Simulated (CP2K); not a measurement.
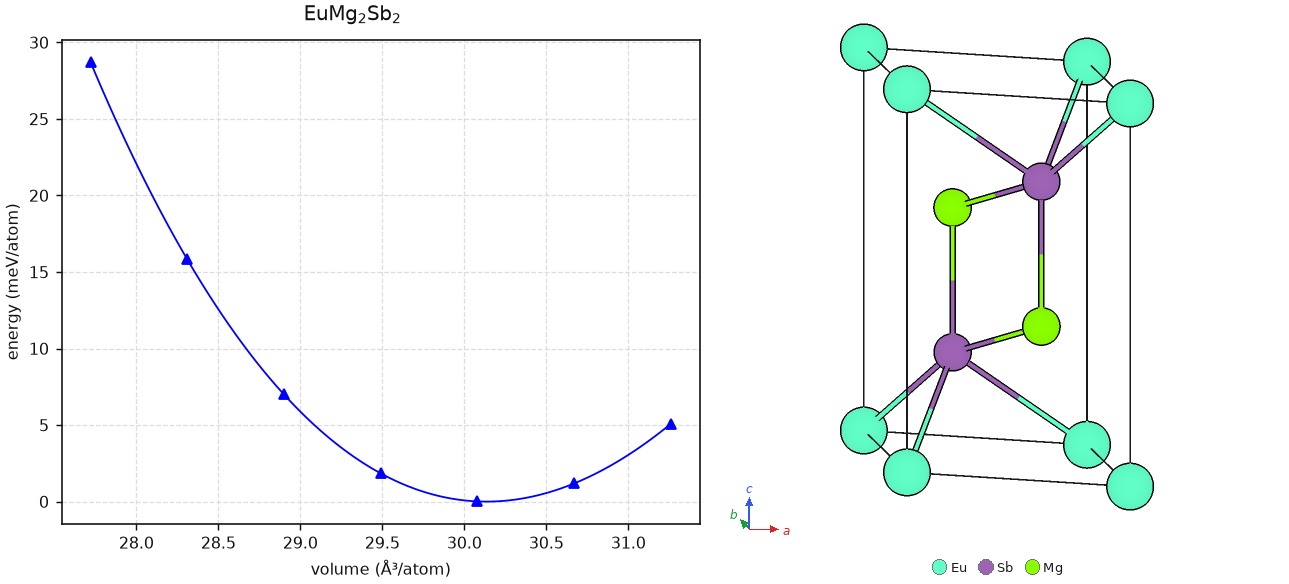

Plotted: energy against volume for EuMg₂Sb₂, space group P-3m1 (No. 164). The conventional cell is drawn beside the plot.

Structure:
```yaml
crystal:
  lattice:
    - [4.69500, 0.00000, 0.00000]
    - [-2.34750, 4.06599, 0.00000]
    - [0.00000, 0.00000, 7.72400]
  atoms:
    - { symbol: Eu, position: [0.00000, 0.00000, 0.00000] }
    - { symbol: Sb, position: [0.33333, 0.66667, 0.25290] }
    - { symbol: Sb, position: [0.66667, 0.33333, 0.74710] }
    - { symbol: Mg, position: [0.66667, 0.33333, 0.36920] }
    - { symbol: Mg, position: [0.33333, 0.66667, 0.63080] }
```

Calculation (CP2K 2026.2): DFT in Gaussian orbitals with a plane-wave density, collinear spins; energies at scaled volumes of the given cell, shape and fractions fixed, counted from the fit's minimum, third-order Birch-Murnaghan fit. Level: PBEsol, collinear spin.

```tsv
setting	value
k mesh	7×7×4
occupations	Fermi–Dirac
smearing width	0.05 eV
potentials	GTH PBE with UZH DZVP basis
density cutoff	19050 eV
program settings	ngrids 4, basis sets Eu DZVP-MOLOPT-SR-GTH-q17, basis sets Sb DZVP-MOLOPT-PBE-GTH-q5, basis sets Mg DZVP-MOLOPT-PBE-GTH-q10, cutoff ry 1400 Ry
```

From this curve and the settings, what does the calculation give for the pressure at the same points?

The pressure falls from 4.09 GPa at volume 27.72 Å³/atom to −1.40 GPa at 31.26 Å³/atom, and changes sign near 30.14 Å³/atom.

```tsv
volume (Å³/atom)	pressure (GPa)
27.72	4.09
28.31	2.93
28.90	1.88
29.49	0.93
30.08	0.08
30.67	-0.70
31.26	-1.40
```

Keep in mind: shape and atomic fractions are frozen while scaling, which makes layered, chain and framework solids too stiff.

Time and hardware: the PBEsol equation of state behind this (5 atoms in its input) took 26 min of wall time on 4 threads of Arm Neoverse N1. The host was shared with other jobs, which can slow a run.
